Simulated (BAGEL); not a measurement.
# C2H3Cl3 (1,1,1-trichloroethane): HF/def2-SVP (density fitting with cc-pvqz-jkfit)

What is the vertical ionisation energy of C2H3Cl3 (1,1,1-trichloroethane) at HF/def2-SVP (density fitting with cc-pvqz-jkfit)? 

The results are computed with BAGEL 1.2.2.

**Experimental background.**

From NIST CCCBDB, for the gas: dipole moment 1.78 D.

How close the calculation comes is told below.

### Step 1. Starting point

C2H3Cl3: 8 atoms, total charge 0, spin state singlet. As SMILES, `CC(Cl)(Cl)Cl`. The coordinates come from a PBE0-D4/def2-TZVP relaxation.

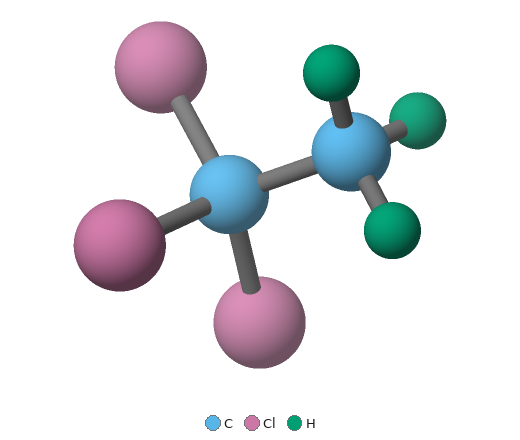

The structure, seen from a chosen angle (carbon blue, chlorine pink, hydrogen teal).

### Step 2. A single-point energy at HF/def2-SVP (density fitting with cc-pvqz-jkfit)

input.json

```json
{ "bagel" : [

{
  "title" : "molecule",
  "basis" : "svp",
  "df_basis" : "cc-pvqz-jkfit",
  "angstrom" : true,
  "geometry" : [
    { "atom" : "C", "xyz" : [      -0.203470,      -0.405280,       0.714870 ] },
    { "atom" : "C", "xyz" : [       0.158810,       0.316350,      -0.557950 ] },
    { "atom" : "Cl", "xyz" : [      -0.233190,       2.041620,      -0.412700 ] },
    { "atom" : "Cl", "xyz" : [      -0.747530,      -0.365410,      -1.923650 ] },
    { "atom" : "Cl", "xyz" : [       1.896280,       0.147470,      -0.880430 ] },
    { "atom" : "H", "xyz" : [      -1.271490,      -0.294370,       0.901640 ] },
    { "atom" : "H", "xyz" : [       0.041740,      -1.462340,       0.613230 ] },
    { "atom" : "H", "xyz" : [       0.358840,       0.021950,       1.545010 ] }
  ]
},

{ "title" : "hf" },

{ "title" : "print", "file" : "orbitals.molden", "orbitals" : true }

]}
```

Run with:

```bash
BAGEL_NUM_THREADS=1 BAGEL input.json > input.out
```

What it wrote:

```text
* using 1 threads per process

  ===============================================================
  ===============================================================

  *** Geometry ***

  { "atom" : "C", "xyz" : [     -0.384503,     -0.765868,      1.350909 ] },
  { "atom" : "C", "xyz" : [      0.300107,      0.597815,     -1.054373 ] },
  { "atom" : "Cl", "xyz" : [     -0.440665,      3.858103,     -0.779890 ] },
  { "atom" : "Cl", "xyz" : [     -1.412627,     -0.690525,     -3.635172 ] },
  { "atom" : "Cl", "xyz" : [      3.583450,      0.278678,     -1.663772 ] },
  { "atom" : "H", "xyz" : [     -2.402768,     -0.556279,      1.703853 ] },
  { "atom" : "H", "xyz" : [      0.078877,     -2.763422,      1.158837 ] },
  { "atom" : "H", "xyz" : [      0.678109,      0.041479,      2.919646 ] },

  Number of auxiliary basis functions:      809

  Since a DF basis is specified, we compute 2- and 3-index integrals:
    o Being stored without compression. Storage requirement is 0.061 GB

  Number of basis functions:       97
  Number of electrons      :       66

    * METHOD: MOLECULE                             0.83

  *** RHF ***

  === Nuclear Repulsion ===
   363.0576203550

      * DIIS with orbital gradients will be used.

  === RHF iteration (svp) ===
      0      -1455.34386467          0.01201419           0.31
      1      -1455.43065298          0.00704998           0.30
      2      -1455.46309313          0.00171416           0.30
      3      -1455.46553672          0.00053758           0.29
      4      -1455.46580201          0.00006727           0.30
      5      -1455.46581211          0.00002192           0.30
      6      -1455.46581309          0.00000698           0.29
      7      -1455.46581318          0.00000171           0.30
      8      -1455.46581319          0.00000042           0.29
      9      -1455.46581319          0.00000011           0.30
     10      -1455.46581319          0.00000004           0.30
     11      -1455.46581319          0.00000001           0.30
     12      -1455.46581319          0.00000000           0.30
    * SCF iteration converged.

    * Permanent dipole moment:
           (    0.183746,     0.365998,    -0.645667) a.u.

    * METHOD: HF                                   4.34

    * METHOD: PRINT                                0.02

  ===============================================================
```

Run time: 5.4 s. Hardware: 1 thread of Arm Neoverse V1, shared host; peak memory 0.22 GiB.

### Step 3. The doublet cation at the same level

calc.json

```json
{ "bagel": [

{
  "title": "molecule",
  "basis": "svp",
  "df_basis": "cc-pvqz-jkfit",
  "angstrom": true,
  "geometry": [
    { "atom": "C", "xyz": [   -0.203470,   -0.405280,    0.714870 ] },
    { "atom": "C", "xyz": [    0.158810,    0.316350,   -0.557950 ] },
    { "atom": "Cl", "xyz": [   -0.233190,    2.041620,   -0.412700 ] },
    { "atom": "Cl", "xyz": [   -0.747530,   -0.365410,   -1.923650 ] },
    { "atom": "Cl", "xyz": [    1.896280,    0.147470,   -0.880430 ] },
    { "atom": "H", "xyz": [   -1.271490,   -0.294370,    0.901640 ] },
    { "atom": "H", "xyz": [    0.041740,   -1.462340,    0.613230 ] },
    { "atom": "H", "xyz": [    0.358840,    0.021950,    1.545010 ] }
  ]
},
{
  "title": "uhf",
  "charge": 1,
  "nopen": 1
},
{
  "title": "print",
  "file": "orbitals.molden",
  "orbitals": true
}

]}
```

Run with:

```bash
BAGEL_NUM_THREADS=1 BAGEL calc.json > calc.out
```

What it wrote:

```text
* using 1 threads per process

  ===============================================================
  ===============================================================

  *** Geometry ***

  { "atom" : "C", "xyz" : [     -0.384503,     -0.765868,      1.350909 ] },
  { "atom" : "C", "xyz" : [      0.300107,      0.597815,     -1.054373 ] },
  { "atom" : "Cl", "xyz" : [     -0.440665,      3.858103,     -0.779890 ] },
  { "atom" : "Cl", "xyz" : [     -1.412627,     -0.690525,     -3.635172 ] },
  { "atom" : "Cl", "xyz" : [      3.583450,      0.278678,     -1.663772 ] },
  { "atom" : "H", "xyz" : [     -2.402768,     -0.556279,      1.703853 ] },
  { "atom" : "H", "xyz" : [      0.078877,     -2.763422,      1.158837 ] },
  { "atom" : "H", "xyz" : [      0.678109,      0.041479,      2.919646 ] },

  Number of auxiliary basis functions:      809

  Since a DF basis is specified, we compute 2- and 3-index integrals:
    o Being stored without compression. Storage requirement is 0.061 GB

  Number of basis functions:       97
  Number of electrons      :       66

    * METHOD: MOLECULE                             0.79

  *** Open-shell HF ***

  === Nuclear Repulsion ===
   363.0576203550

      * DIIS with orbital gradients will be used.

  === UHF iteration (svp) ===
      0      -1454.90744766          0.02622616           0.57
      1      -1455.00506623          0.01597498           0.56
      2      -1455.02845630          0.01139883           0.56
      3      -1455.04921730          0.00098597           0.56
      4      -1455.04955732          0.00039987           0.55
      5      -1455.04961328          0.00004599           0.56
      6      -1455.04961621          0.00000896           0.55
      7      -1455.04961646          0.00000255           0.56
      8      -1455.04961653          0.00000152           0.56
      9      -1455.04961657          0.00000159           0.55
     10      -1455.04961656          0.00000153           0.55
     11      -1455.04961653          0.00000078           0.56
     12      -1455.04961654          0.00000025           0.57
     13      -1455.04961656          0.00000011           0.57
     14      -1455.04961657          0.00000008           0.55
     15      -1455.04961658          0.00000005           0.56
     16      -1455.04961658          0.00000003           0.56
     17      -1455.04961658          0.00000002           0.56
     18      -1455.04961658          0.00000002           0.57
     19      -1455.04961658          0.00000002           0.56
     20      -1455.04961658          0.00000002           0.56
     21      -1455.04961658          0.00000002           0.56
     22      -1455.04961658          0.00000002           0.57
     23      -1455.04961658          0.00000001           0.55
     24      -1455.04961658          0.00000001           0.55
     25      -1455.04961658          0.00000001           0.54
    * SCF iteration converged.

    * S^2 (UHF) is 0.7664

    * Permanent dipole moment:
           (    0.120509,     0.239932,    -0.423472) a.u.

    * METHOD: UHF                                 14.95

    * METHOD: PRINT                                0.02

  ===============================================================
```

It took 16 s on 1 thread of Arm Neoverse V1, shared host; peak memory 0.22 GiB.

### Step 4. Outcome

At HF/def2-SVP (density fitting with cc-pvqz-jkfit):

| quantity | value |
| --- | --- |
| singlet C2H3Cl3: total energy | -1455.46581 Eh |
| singlet C2H3Cl3: dipole moment | 1.94 D |
| singlet C2H3Cl3: HOMO energy | -11.97 eV |
| singlet C2H3Cl3: LUMO energy | 4.45 eV |
| singlet C2H3Cl3: HOMO–LUMO gap | 16.42 eV |
| doublet cation: total energy | -1455.04962 Eh |
| doublet cation: ⟨S²⟩ | 0.766 |
| vertical ionisation energy (to the doublet cation) | 11.325 eV |

What this shows: The vertical ionisation energy comes to 11.33 eV (261 kcal/mol). The negative HOMO energy of the first species, 11.97 eV, lies 0.65 eV above that difference. At HF/def2-SVP: Experiment gives 1.78 D for the dipole moment (NIST CCCBDB), so the computed value is 0.16 D (9 %) too high.
